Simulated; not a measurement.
# Phonon-limited resistivity of LaCoSi (P4/nmm), part 2 of 4

Aim: how strongly do electrons couple to phonons in LaCoSi (P4/nmm), and what resistivity does that give?

DFT PBEsol, scalar-relativistic, plane waves, PAW; PAW set soft_1.

So far. Step 2 (Relaxing cell and atoms): The largest force is now 3.1e-4 eV/Å and the largest stress component 0.0095 GPa. The relaxed cell has a = 3.976, c = 7.232 Å (conventional setting).

## 3. Tight relaxation

Residual forces and stress shift phonon frequencies, so the cell is relaxed again, with tight thresholds and the mesh and smearing of this input.

Contents of input.yaml:

```yaml
crystal:
  lattice:
    - [3.9763544418, 0.0, 0.0]
    - [0.0, 3.9763544418, 0.0]
    - [0.0, 0.0, 7.231939387]
  atoms:
    - { symbol: La, position: [0.0, 0.5, 0.314335814] }
    - { symbol: La, position: [0.5, 0.0, 0.685664186] }
    - { symbol: Co, position: [0.0, 0.0, 0.0], spin: 0.3 }
    - { symbol: Co, position: [0.5, 0.5, 0.0], spin: 0.3 }
    - { symbol: Si, position: [0.0, 0.5, 0.8394885877] }
    - { symbol: Si, position: [0.5, 0.0, 0.1605114123] }
kpoints:
  mp_grid: { grid: [8, 8, 4] }
hamiltonian:
  xc: pbesol
  pseudopotentials: { kind: paw, paw: { folder: soft_1 }, xc_functional: pbe }
scf:
  occupations: { method: gaussian, width: 0.15 }
output:
  forces: true
  stress: true
  eigenvalues: true
  populations: true
magnetization:
  spin_polarized: true
relax:
  adjacent_minimum: "off"
  f_tol: 0.001
  max_steps: 60
  cell: { stress_tol: 0.01 }
```

Started as:

```
$ dft run input.yaml --threads 8 --pin off --max-ram 20480MiB --backend cpu --events-out ev --progress --plain --runs-dir out
```

Numbers of over 12 decimals in the logs are rounded to 6 here.

Output:

```text
[the first part of the log is left out]
  max |Σ_I F_I| component: 6.78e-21 eV/Å
--- Stress (GPa, compression-positive) ---
        0.001034      -0.000000       0.000000
       -0.000000       0.001034       0.000000
        0.000000       0.000000      -0.001308
  P = ⅓ Tr σ = 0.0003 GPa (0.003 kbar)
--- Band table (eV; the first three rows and the last of 90) ---
[...]
--- Relaxed structure (6 steps of the walk, 6 accepted, 1 SCFs on fresh bases) ---
[...]
cell:  # Å, volume = 114.4966 Å³
    - [3.985877, 0, 0]
    - [0, 3.985877, 0]
    - [0, 0, 7.206842]
  atoms:
    - { symbol: La, position: [0, 0.5, 0.314355] }
    - { symbol: La, position: [0.5, 0, 0.685645] }
    - { symbol: Co, position: [0, 0, 0] }
    - { symbol: Co, position: [0.5, 0.5, 0] }
    - { symbol: Si, position: [0, 0.5, 0.839710] }
    - { symbol: Si, position: [0.5, 0, 0.160290] }
--- Löwdin populations: 6 sites ---
  site symbol       q [e]    m [muB]
     0     La     11.0812    -0.0323
     1     La     11.0812    -0.0323
     2     Co     16.4341     0.3240
     3     Co     16.4341     0.3240
     4     Si      4.2505    -0.0132
     5     Si      4.2505    -0.0132
  spilling = 0.007319 (of n_electrons = 64.000000)
```

Elapsed: 20 s, on 8 threads of INTEL XEON PLATINUM 8581C at 2.30GHz (Emerald Rapids), shared host; peak memory 0.86 GiB.

Step by step:

```tsv
step	energy less that of the first step (eV)	largest force component (eV/Å)	pressure (GPa)	volume (Å³)
1	0.0000	0.0279	0.13	114.35
2	-0.0003	0.0190	-0.07	114.59
3	-0.0004	0.0070	-0.01	114.55
4	-0.0005	0.0036	0.02	114.48
5	-0.0005	0.0036	-0.02	114.52
6	-0.0005	0.0001	0.00	114.50
7	-0.0005	0.0001	0.00	114.50
```

The log counts 1 steps on a newly chosen plane-wave basis, not all of them marked here; energy and pressure can jump at such steps.

```tsv
conventional cell, symmetrised	before	after	change
a (Å)	3.976	3.986	+0.2 %
b (Å)	3.976	3.986	+0.2 %
c (Å)	7.232	7.207	-0.3 %
volume (Å³/atom)	19.06	19.08	+0.1 %
```

The relaxed structure:

```xyz
6
Lattice="3.9859 0.0000 0.0000 0.0000 3.9859 0.0000 0.0000 0.0000 7.2068" Properties=species:S:1:pos:R:3 pbc="T T T"
La    0.0000    1.9929    2.2655
La    1.9929    0.0000    4.9413
Co    0.0000    0.0000    0.0000
Co    1.9929    1.9929    0.0000
Si    0.0000    1.9929    6.0517
Si    1.9929    0.0000    1.1552
```

This step gave:

- magnetization: 0.5350 μB
- absolute magnetization: 0.7759 μB
- site moments: -0.01287, -0.01287, 0.3233, 0.3233, -0.006873, -0.006873 μB
- pressure: 2.53e-4 GPa
- volume per atom: 19.08 Å³/atom

The largest force is now 9.9e-5 eV/Å and the largest stress component 0.0013 GPa, small enough for phonons.

## 4. Lattice stability: q 2×2×1, k 4×4×2

Before any scattering is computed, the phonons show whether the structure is a minimum.

Contents of input.yaml:

```yaml
crystal:
  lattice:
    - [3.9858771026, 0.0, 0.0]
    - [0.0, 3.9858771026, 0.0]
    - [0.0, 0.0, 7.2068415214]
  atoms:
    - { symbol: La, position: [0.0, 0.5, 0.3143551359] }
    - { symbol: La, position: [0.5, 0.0, 0.6856448641] }
    - { symbol: Co, position: [0.0, 0.0, 0.0], spin: 0.36 }
    - { symbol: Co, position: [0.5, 0.5, 0.0], spin: 0.36 }
    - { symbol: Si, position: [0.0, 0.5, 0.8397099113] }
    - { symbol: Si, position: [0.5, 0.0, 0.1602900887] }
kpoints:
  mp_grid: { grid: [4, 4, 2] }
hamiltonian:
  xc: pbesol
  pseudopotentials: { kind: paw, paw: { folder: soft_1 }, xc_functional: pbe }
scf:
  occupations: { method: gaussian, width: 0.15 }
output:
  eigenvalues: true
  populations: true
magnetization:
  spin_polarized: true
phonons:
  method: dfpt
  qmesh: [2, 2, 1]
  temperatures: { t_max: 1000, t_step: 50 }
  qpath:
    path:
      - [[0.0, 0.0, 0.0], [0.0, 0.5, 0.0], [0.5, 0.5, 0.0], [0.0, 0.0, 0.0], [0.0, 0.0, 0.5], [0.0, 0.5, 0.5], [0.5, 0.5, 0.5], [0.0, 0.0, 0.5]]
      - [[0.0, 0.5, 0.0], [0.0, 0.5, 0.5]]
      - [[0.5, 0.5, 0.0], [0.5, 0.5, 0.5]]
    npoints: 10
```

Output:

```text
[...]
Crystal: 6 atoms, lattice volume = 114.497 Å³
Basis set: ecut = 420 eV, 2217 PW (Γ), exchange–correlation on 60×60×100 points (8 copies of the dense FFT grid, shifted against one another)
Bands: 39, of which v1, the nominal top of the filled ones, is band 32 counted from 1 (31 counted from 0)
Symmetry: 16 space group operations
[...]
k-points: 12 of 32
[...]
Starting moments: Σ|m| = 0.72 μB on 2 of 6 sites
[...]
SCF 1 converged in 15 iterations: F = -23756.200834 eV  dr2 = 2.75e-9
[...]
a single point of the input's cell can leave the moments in the input for a lower state (scf.lower_state_search): this run first made a single point of its cell. This run's own SCFs start from the density of the state that the single point found, with the moments in the input. The single point stayed on the moments in the input.
[...]
Stability of the state it starts from, as read at its close in the collinear treatment: not read negative (Ritz values of 1 − χ₀K, real part plus size of imaginary part, from 0.40 to 0.44, by its mixing steps under the symmetry group of the SCF that read it); its run was given moments
[...]
SCF iter   1: F=—  HF=-23756.200830 eV  |F-HF|=—  |Δ(HF+E_count)|=         —  Δρ=1.08e-6 (↑1.08e-6 ↓5.99e-7)  dr2=3.82e-9  dr2_m=2.63e-10  M=0.421 μB ∫|m|=0.597 μB  β_m=0.65  ethr=3.22e-6  ⟨swp⟩=3.3  Hψ=6659  notcnv=0
eigensolver tolerance schedule: the retry pair's looser diagonalisation over-reported the residual by 538511.34 of it (diagonalisation noise at an unbounded share of the residual, at the tolerance the schedule requests for it); recorded, not acted on — ethr = c·dr2/N_el stays at c = 1.0e-1
[...]
SCF iter   2: F=—  HF=-23756.200834 eV  |F-HF|=—  |Δ(HF+E_count)|=   4.10e-6  Δρ=1.31e-6 (↑1.31e-6 ↓7.77e-7)  dr2=4.14e-9  dr2_m=8.87e-11  M=0.421 μB ∫|m|=0.597 μB  β_m=0.30  ethr=5.97e-12  ⟨swp⟩=4.2  Hψ=3081  notcnv=0
[...]
SCF iter   7: F=-23756.200834 eV  HF=-23756.200834 eV  |F-HF|=1.46e-11  |Δ(HF+E_count)|=  7.28e-12  Δρ=2.23e-8 (↑1.68e-8 ↓2.23e-8)  dr2=1.66e-12  dr2_m=5.18e-14  M=0.421 μB ∫|m|=0.597 μB  ethr=1.00e-12  ⟨swp⟩=6.9  Hψ=4446  notcnv=0
SCF 2 converged in 7 iterations: F = -23756.200834 eV  dr2 = 1.66e-12
phonons: the bands overlap, so this run is a metal and interpolates without the dipole-dipole term. If the crystal is really an insulator or semiconductor, its LO-TO splitting is missing
NSCF: frozen V_eff on 12 k-points
WARN: eigensolver did not converge (σ=↑ k=1): 1 band(s) unlocked after 2 eigensolves, warm-restarted (20 sweeps on the last) at ethr=2.10e-12 eV (storage-precision floor; scheduled 1.00e-12 eV) (lowest unlocked band 38, counted from 0; max residual 9.82e-6 eV among the unlocked bands, 9.82e-6 eV over every band; other slots of this pass that fall short are told together in one closing line; warning suppressed until the next SCF loop or pass starts)
WARN: eigensolver did not converge in 3 slots of this pass, the one above among them; of largest residual over every band (σ=↑ k=7): 1 band(s) unlocked (lowest unlocked band 38, counted from 0; max residual 6.72e-5 eV among the unlocked bands, 6.72e-5 eV over every band); of lowest unlocked band (σ=↑ k=1): band 38
[...]
DFPT response loops at q = (0, 0, 0) (fractional): preconditioner auto → Kerker (q_TF=auto, 2.476 Å⁻¹) (partly filled bands, converged f_vac=0.000); β = 1.00, the filter's whole step (`scf.mixing.beta` (0.30) is not read by the response loops under this deck's `scf.mixing.preconditioner`; to damp them name `kerker` or `kerker_dos`, under which they read `scf.mixing.beta`, and type it under 1.00, their step now; both keys bind the ground state too); Anderson in place of MSR1
[...]
SCF converged after 7 iterations
Magnetization: 0.4207 μB (32.2103 up, 31.7897 down)
Absolute magnetization: 0.5976 μB (∫|ρ↑−ρ↓|, with the PAW one-centre terms)
[...]
Per-site moments (μB) at R_I (Å): [(-0.00853917, 1.244652), (-0.00853917, 1.244652), (0.251358, 0.950207), (0.251358, 0.950207), (-0.00610717, 0.950207), (-0.00610717, 0.950207)]
Free energy (F): -23756.200834 eV
[...]
Internal energy: -23756.155243 eV  (E = F + TS)
E sigma→0 (E₀):  -23756.178038 eV
Entropy (-TS):   -0.045591 eV (-7.599 meV/atom)
Fermi energy:    13.063624 eV
[...]
--- Band table (eV; the first three rows and the last of 24) ---
  k-point 0 ↑: bands = [... 28 lower, 12.1038, 12.2740, 12.4956, 12.9275, 13.0719, 13.1388, 14.4439, 14.7992, ... 3 higher]
  k-point 1 ↑: bands = [... 28 lower, 12.1102, 12.2188, 12.2188, 12.4956, 13.7978, 14.0158, 14.8724, 14.8724, ... 3 higher]
  k-point 2 ↑: bands = [... 28 lower, 11.7070, 12.1948, 12.6424, 12.7588, 13.2449, 13.6858, 14.0977, 14.4931, ... 3 higher]
  k-point 11 ↓: bands = [... 28 lower, 11.8346, 11.8346, 12.0016, 12.0016, 13.3887, 13.3887, 14.3133, 14.3133, ... 3 higher]
--- Phonons (Γ-DFPT): 6 representative perturbations + reference (Σ response iterations 42) ---
  ASR residual: 1.976e-5 → 0.000e0 eV/Å²; symmetrization residual: 6.606e-7 eV/Å²
  ASR residual per site (eV/Å²): 1.66e-5 1.66e-5 1.98e-5 1.98e-5 4.58e-6 4.58e-6
  Γ frequencies (cm⁻¹): 0.00 0.00 0.00 101.44 101.44 113.23 153.25 161.80 161.80 194.56 204.79 204.79 310.59 349.65 354.02 354.02 363.63 363.63
--- Phonons (arbitrary-q DFPT): 3 irreducible q on the 2×2×1 mesh ---
  q = [0.0000, 0.0000, 0.0000] (star 1, of the zone-centre solve; hermiticity 1.19e-7, symmetrization 3.14e-12): -0.00 -0.00 0.00 101.44 101.44 113.23 153.25 161.80 161.80 194.56 204.79 204.79 310.59 349.65 354.02 354.02 363.63 363.63
  q = [0.0000, -0.5000, 0.0000] (star 2, 9 solved perturbations in 162 linear systems a pass and spin channel, the states on 18 of 32 k-point pairs; hermiticity 9.27e-8, symmetrization 1.81e-13): 87.06 87.06 110.08 110.08 112.45 112.45 161.53 161.53 167.55 167.55 204.13 204.13 321.78 321.78 352.08 352.08 357.34 357.34
[...]
sum rule: each row above includes the acoustic sum rule's correction from the zone centre's row sums; it moved no ω² by more than (0.30 cm⁻¹)²
  mesh force constants: q→R imaginary residual 1.11e-17; ASR residual 1.976e-5 → 0.000e0 eV/Å²; symmetrization residual 3.553e-15 eV/Å²
  interpolated dispersion: 93 rows × 18 modes
  density of states and harmonic sums: on the 16×16×9 q-mesh, interpolated from the force constants of a 2×2×1 supercell (no non-analytic term)
  largest difference from the sums on the solved wave vectors: F 1.77e-1 eV, S 2.42e-4 and C_V 6.45e-5 eV/K
  zero-point energy: 0.230221 eV/cell   skipped modes (ω ≤ 0): 3   left out of the sums: 7.23e-5 of the cell's modes: C_V's classical limit lies that fraction below 3 k_B per atom; for a crystal, a wire or a layer, F and S can be off by more, and a phonons.interpolated_qmesh denser along its periods is the remedy for the sampling
--- Löwdin populations: 6 sites ---
  site symbol       q [e]    m [muB]
     0     La     11.0764    -0.0211
     1     La     11.0764    -0.0211
     2     Co     16.4290     0.2525
     3     Co     16.4290     0.2525
     4     Si      4.2569    -0.0129
     5     Si      4.2569    -0.0129
  spilling = 0.007428 (of n_electrons = 64.000000)
```

The job ended after 51 s (8 threads; peak memory 2.2 GiB; 5.3 min of CPU time).

Numbers from this step:

```
magnetization                                                                  : 0.4207 μB
absolute magnetization                                                         : 0.5976 μB
site moments                                                                   : -0.008539, -0.008539, 0.2514, 0.2514, -0.006107, -0.006107 μB
zero point energy                                                              : 0.2302 eV/cell
share of imaginary modes in the plain interpolation between solved wavevectors : 0
highest frequency, solved or plainly interpolated                              : 363.6 cm⁻¹
Debye temperature (second moment)                                              : 431 K
```

Solved on the 2×2×1 mesh alone; all other wavevectors are interpolated, and an axis with one point has no dispersion of its own. The phonon branches at the labelled points (cm⁻¹):

```tsv
point	branch 1	branch 2	branch 3	branch 4	branch 15	branch 16	branch 17	branch 18
Γ	0	0	0	101	354	354	364	364
X	87	87	110	110	352	352	357	357
M	92	92	93	93	348	348	354	354
Γ	0	0	0	101	354	354	364	364
Z	28	28	44	95	354	354	364	364
R	93	93	103	103	352	352	357	357
A	93	93	102	102	348	348	354	354
Z	28	28	44	95	354	354	364	364
jump to X	87	87	110	110	352	352	357	357
R	93	93	103	103	352	352	357	357
jump to M	92	92	93	93	348	348	354	354
A	93	93	102	102	348	348	354	354
```

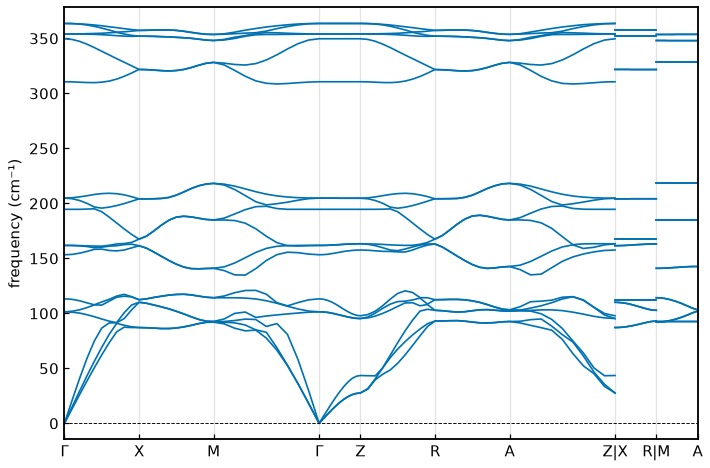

Phonon branches along the path.

Among the solved wavevectors the lowest mode, translations apart, is 87.1 cm⁻¹, so these are real on this k mesh.

(Continued in part 3 of 4.)

[Logs are printed without paths, hosts, clocks, repeated set-up lines and the standing remarks that a program may print on its own settings, such as how far it seeks lower states.]

[Hosts, paths, dates, database ids (printed as entryN), source tags and the programs' standing remarks are cut or masked in the printed files.]
